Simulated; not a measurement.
Single-point calculation of Sb₂Pd (part 1 of 2)

- system: Sb₂Pd (Pa-3, 12 atoms in the cell)
- method: DFT, r2SCAN, plane waves, PAW, no spin polarisation

The structure derives from an entry of the Crystallography Open Database. The geometry comes from this level: r2SCAN. Figures and captions count atoms from 1; the log counts them from 0 in places.

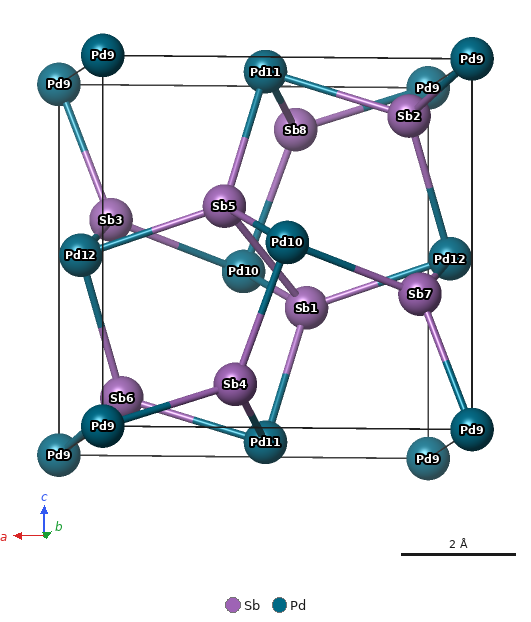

Figure 1. The structure (ball-and-stick view of the cell of the calculation, seen at an oblique angle; atoms are numbered from 1 in the order of the input). Near neighbours in the crystal (not all of them lie inside the picture): Sb has 3 Pd at 2.70 Å and 1 Sb at 2.85 Å; Pd has 6 Sb at 2.70 Å.

Results in brief:

- outcome: converged
- space group (tolerance 0.01 Å): Pa-3 (205)
- electrons treated: 192
- free energy: −79940.2385 eV
- Fermi energy: 12.932 eV
- band gap: none (metallic)
- pressure: 0.00 GPa
- largest force (length of the vector): under 0.001 eV/Å
- hardware: 8 threads of Intel Xeon (Granite Rapids), 64 GiB of memory available, shared host
- wall time: 6.7 s (CPU time 46 s)
- peak memory: 2.2 GiB

The input:
```yaml
crystal:
  lattice:
    - [6.5260557838, 0.0, 0.0]
    - [0.0, 6.5260557838, 0.0]
    - [0.0, 0.0, 6.5260557838]
  atoms:
    - { symbol: Sb, position: [0.3738901734, 0.3738901734, 0.3738901734] }
    - { symbol: Sb, position: [0.1261098266, 0.6261098266, 0.8738901734] }
    - { symbol: Sb, position: [0.8738901734, 0.1261098266, 0.6261098266] }
    - { symbol: Sb, position: [0.6261098266, 0.8738901734, 0.1261098266] }
    - { symbol: Sb, position: [0.6261098266, 0.6261098266, 0.6261098266] }
    - { symbol: Sb, position: [0.8738901734, 0.3738901734, 0.1261098266] }
    - { symbol: Sb, position: [0.1261098266, 0.8738901734, 0.3738901734] }
    - { symbol: Sb, position: [0.3738901734, 0.1261098266, 0.8738901734] }
    - { symbol: Pd, position: [0.0, 0.0, 0.0] }
    - { symbol: Pd, position: [0.5, 0.0, 0.5] }
    - { symbol: Pd, position: [0.5, 0.5, 0.0] }
    - { symbol: Pd, position: [0.0, 0.5, 0.5] }
kpoints:
  mp_grid: { grid: [4, 4, 4] }
  band_path:
    path:
      - [0.0, 0.0, 0.0]
      - [0.0, 0.5, 0.0]
      - [0.5, 0.5, 0.0]
      - [0.5, 0.5, 0.5]
      - [0.5, 0.0, 0.0]
      - [0.35, 0.35, 0.0]
      - [0.2, 0.2, 0.0]
    npoints: 1
hamiltonian:
  xc: r2scan
scf:
  occupations: { method: fermi_dirac, width: 0.02 }
  n_extra_bands: 7
output:
  forces: true
  stress: true
  eigenvalues: true
  write_density: true
  write_potential: true
  elf: true
  volumetric_format: npy
```

Launched with:
```bash
dft run input.yaml --threads 8 --pin off --max-ram 20275MiB --backend cpu --events-out ev --progress --plain --runs-dir out
```

What the program printed:
```
scf.n_extra_bands = 7 over 96 filled bands (N_el = 192.0): the run solves 103 bands
Engine: dft, x86_64-unknown-linux-gnu
Pseudopotentials: kind: paw
Pseudopotential: Sb, paw, valence charge 15, recommended cutoff 500 eV (meta_gga), Sb.paw
Pseudopotential: Pd, paw, valence charge 18, recommended cutoff 500 eV (meta_gga), Pd.paw
Functional definition: r2SCAN
  parameter k0 = 0.174
  parameter k1 = 0.065
  parameter a1 = 4.9479
  exchange = r2scan_x(k0 = k0, k1 = k1, a1 = a1)
  correlation = r2scan_c
Crystal: 12 atoms, lattice volume = 277.941 Å³
Basis set: ecut = 500 eV, 7075 PW (Γ), exchange–correlation on 192×192×192 points (64 copies of the dense FFT grid, shifted against one another)
Bands: 103, of which v1, the nominal top of the filled ones, is band 96 counted from 1 (95 counted from 0)
Symmetry: 24 space group operations
Space group: Pa-3 (ITA 205), of the structure as read, at distance tolerance 6.5e-5 Å
k-points: 11 of 64
Non-local potential: Sb, projectors of the file, l = 0: 2, l = 1: 2, l = 2: 2, l = 3: 2
Non-local potential: Pd, projectors of the file, l = 0: 2, l = 1: 2, l = 2: 2, l = 3: 1
PAW form: soft (Blöchl's): semilocal exchange-correlation on the pseudo side does not see the compensation charge
PAW frozen core: Sb, regenerated for the run's functional (the file was generated under x = pbe(κ = 0.804, μ = 0.2195149727645171), c = pbe(β = 0.06672455060314922))
PAW frozen core: Pd, regenerated for the run's functional (the file was generated under x = pbe(κ = 0.804, μ = 0.2195149727645171), c = pbe(β = 0.06672455060314922))
PAW one-centre angular grid: Sb, 590 points (default); XC on 160 Gauss nodes
PAW one-centre angular grid: Pd, 590 points (default); XC on 160 Gauss nodes
Initial density: superposition of atomic densities (neutral atoms: chi_scale 0, normalization atom), corrected by the library's trained network
Initial wavefunctions: pseudopotential atomic-orbital guess
Functional: x = r2scan, c = r2scan; τ floored in thin density (d = 2e-4 eV/Å³)
SCF iter   1: F=—  HF=-79940.079794 eV  |F-HF|=—  |Δ(HF+E_count)|=         —  Δρ=7.36e-3  dr2=9.38e-2  dr2_τ=6.97e-2  ethr=1.77e-3  ⟨swp⟩=6.0  Hψ=4420  notcnv=0
preconditioner: auto → Resta (q_TF=auto, 2.565 Å⁻¹)  ε∞=11.3  [insulator: Δε(μ)=0.097 eV  Ē_g=6.205 eV  σ=0.020 eV  W_gap=0.74  n_scr=80 (ndim 8)  ℏωp=19.9 eV  f_vac=0.000  D(μ)=2.42/eV (n_scr^D=6)  ε∞_Penn≈11.3]
SCF iter   2: F=—  HF=-79940.235798 eV  |F-HF|=—  |Δ(HF+E_count)|=   1.56e-1  Δρ=4.54e-3  dr2=2.58e-2  dr2_τ=2.07e-3  ethr=4.88e-5  ⟨swp⟩=2.1  Hψ=1915  notcnv=0  defer=12
SCF iter   3: F=—  HF=-79940.237440 eV  |F-HF|=—  |Δ(HF+E_count)|=   1.64e-3  Δρ=1.92e-3  dr2=1.06e-2  dr2_τ=4.26e-4  ethr=1.35e-5  ⟨swp⟩=2.0  Hψ=2198  notcnv=0  defer=12
SCF iter   4: F=—  HF=-79940.238017 eV  |F-HF|=—  |Δ(HF+E_count)|=   5.77e-4  Δρ=3.74e-4  dr2=4.97e-4  dr2_τ=3.78e-5  ethr=5.50e-6  ⟨swp⟩=2.0  Hψ=1539  notcnv=0  defer=12
SCF iter   5: F=—  HF=-79940.238195 eV  |F-HF|=—  |Δ(HF+E_count)|=   1.78e-4  Δρ=1.72e-4  dr2=8.90e-5  dr2_τ=1.08e-6  ethr=2.59e-7  ⟨swp⟩=2.0  Hψ=1564  notcnv=0  defer=12
SCF iter   6: F=—  HF=-79940.238460 eV  |F-HF|=—  |Δ(HF+E_count)|=   2.64e-4  Δρ=3.79e-5  dr2=5.85e-6  dr2_τ=2.18e-7  ethr=4.63e-8  ⟨swp⟩=3.0  Hψ=2224  notcnv=0  defer=12
SCF iter   7: F=—  HF=-79940.238461 eV  |F-HF|=—  |Δ(HF+E_count)|=   1.01e-6  Δρ=1.18e-5  dr2=3.67e-7  dr2_τ=1.13e-8  ethr=3.05e-9  ⟨swp⟩=2.0  Hψ=2008  notcnv=0  defer=12
SCF iter   8: F=-79940.238461 eV  HF=-79940.238461 eV  |F-HF|=4.82e-9  |Δ(HF+E_count)|=   1.31e-7  Δρ=2.57e-6  dr2=1.73e-8  dr2_τ=3.88e-10  ethr=5.21e-11  ⟨swp⟩=11.6  Hψ=7872  notcnv=0
SCF 1 converged in 8 iterations: F = -79940.238461 eV  dr2 = 1.73e-8
  greatest PAW one-centre occupation: 1.003 electrons in one spin orbital (limit 2), on the Pd atom at site 9 (counted from 0), in its partial waves of l = 0
```

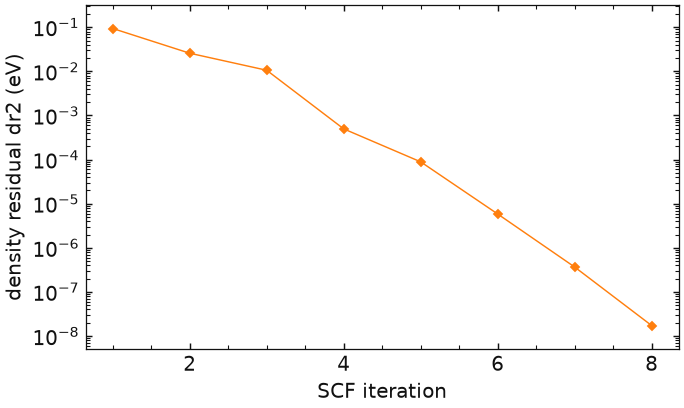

Figure 2. Convergence of the self-consistent field: density residual dr2 against the SCF iteration. The residual falls at every step.

```
NSCF: frozen V_eff on 7 k-points
SCF converged after 8 iterations
Free energy (F): -79940.238461 eV
Harris-Foulkes:  -79940.238461 eV  (|F-HF|=4.82e-9)
Internal energy: -79940.232960 eV  (E = F + TS)
E sigma→0 (E₀):  -79940.235710 eV
Entropy (-TS):   -0.005501 eV (-0.458 meV/atom)
Fermi energy:    12.932315 eV
--- Per-component energies (eV) ---
  E_band       = -2230.718132
  E_kinetic    = 3711.836977
  E_local      = -21422.177149  (includes V_loc(G=0)·N_el)
  E_nonlocal   = 3773.388274
  E_hartree    = 9396.175009
  E_xc         = -1662.857996
  E_vxc        = -1758.499352  (∫ρ·V_xc dr)
  E_paw        = -51907.754983  (= ΣΔE_a)
  E_vpaw       = -5452.699064  (= ΣTr[D̂ρ^β])
  E_aug_tail   = 0.000425  (compensation charges beyond the density's cutoff)
  E_vtau       = 125.071551  (kinetic-family band-sum trace: ∫τ·v_τ [+ j·A + Jᵃ·Aᵃ] dr)
  E_ewald      = -21831.083465
  E_core_change = 2.239949  (= ΣΔE_core)
  E_smearing   = -0.005501  (= −TS)
  E_closure    = -0.000000  (closes the sum)
  Σ components = -79940.238461   (vs F -79940.238461, Δ=0.00e0)
--- Forces (eV/Å), atoms counted from 1 ---
  atom   1  Sb    -0.00010267    -0.00010267    -0.00010267
  atom   2  Sb     0.00010267     0.00010267    -0.00010267
  atom   3  Sb    -0.00010267     0.00010267     0.00010267
  atom   4  Sb     0.00010267    -0.00010267     0.00010267
  atom   5  Sb     0.00010267     0.00010267     0.00010267
  atom   6  Sb    -0.00010267    -0.00010267     0.00010267
  atom   7  Sb     0.00010267    -0.00010267    -0.00010267
  atom   8  Sb    -0.00010267     0.00010267    -0.00010267
  atom   9  Pd     0.00000000    -0.00000000    -0.00000000
  atom  10  Pd     0.00000000    -0.00000000     0.00000000
  atom  11  Pd     0.00000000    -0.00000000    -0.00000000
  atom  12  Pd     0.00000000    -0.00000000     0.00000000
  max |Σ_I F_I| component: 3.24e-17 eV/Å
--- Stress (GPa, compression-positive) ---
        0.003515      -0.000000       0.000000
       -0.000000       0.003515       0.000000
        0.000000       0.000000       0.003515
  P = ⅓ Tr σ = 0.0035 GPa (0.035 kbar)
--- Band table (eV; the first three rows and the last of 11) ---
  k-point 0: bands = ["-74.6450", "-74.6450", "-74.6450", "-74.6450", "-39.5611", "-39.5611", "-39.5611", "-39.5607", "-39.5607", "-39.5607", "-39.5607", "-39.5607", "-39.4655", "-39.4653", "-39.4653", "-39.4653", "-16.9733", "-16.9733", "-16.9733", "-16.9631", "-16.8870", "-16.8870", "-16.8870", "-16.8725", "-16.8725", "-16.8677", "-16.8677", "-16.8677", "-16.8386", "-16.8386", "-16.8386", "-16.8362", "-16.8362", "-16.8297", "-16.8297", "-16.8297", "-16.8238", "-16.8238", "-16.8238", "-16.8161", "-16.8161", "-16.8122", "-16.8122", "-16.8122", "-16.8119", "-16.8119", "-16.8119", "-16.8058", "-16.8058", "-16.8058", "-16.8007", "-16.8007", "-16.7848", "-16.7687", "-16.7687", "-16.7687", "0.3602", "2.5734", "2.5734", "2.5734", "3.9062", "3.9062", "3.9062", "5.5457", "7.4171", "7.4171", "7.4171", "8.1335", "8.1335", "8.1335", "8.4309", "8.4309", "9.0203", "9.0203", "9.0203", "9.2369", "9.2369", "9.2369", "9.4549", "9.4549", "9.4549", "9.4805", "9.4805", "9.5782", "9.5842", "9.5842", "9.5842", "9.8718", "9.8718", "10.5406", "10.5406", "10.5406", "11.5026", "12.4234", "12.4234", "12.4234", "12.6771", "12.6771", "12.6771", "14.1202", "15.6934", "15.6934", "15.6934"]
  k-point 1: bands = ["-74.6450", "-74.6450", "-74.6450", "-74.6450", "-39.5611", "-39.5611", "-39.5611", "-39.5608", "-39.5607", "-39.5607", "-39.5607", "-39.5607", "-39.4654", "-39.4653", "-39.4653", "-39.4653", "-16.9731", "-16.9729", "-16.9715", "-16.9644", "-16.8857", "-16.8854", "-16.8854", "-16.8753", "-16.8729", "-16.8708", "-16.8707", "-16.8698", "-16.8376", "-16.8373", "-16.8370", "-16.8354", "-16.8322", "-16.8293", "-16.8289", "-16.8278", "-16.8242", "-16.8241", "-16.8237", "-16.8216", "-16.8167", "-16.8136", "-16.8136", "-16.8131", "-16.8099", "-16.8099", "-16.8078", "-16.8064", "-16.8055", "-16.8054", "-16.8031", "-16.8015", "-16.7821", "-16.7714", "-16.7690", "-16.7687", "0.5767", "2.0441", "2.6543", "2.6661", "3.9643", "3.9842", "4.0260", "5.0370", "7.4498", "7.5481", "7.6726", "8.0500", "8.2179", "8.2325", "8.3308", "8.4433", "8.4700", "8.6479", "8.7125", "8.9212", "9.0925", "9.3249", "9.3887", "9.4124", "9.4716", "9.4872", "9.5102", "9.5377", "9.7914", "9.7939", "10.0372", "10.0597", "10.2841", "10.5248", "10.8597", "11.1330", "11.5012", "12.0415", "12.1419", "12.8513", "12.9207", "13.0074", "13.2161", "14.1638", "15.5219", "15.8910", "16.1519"]
```
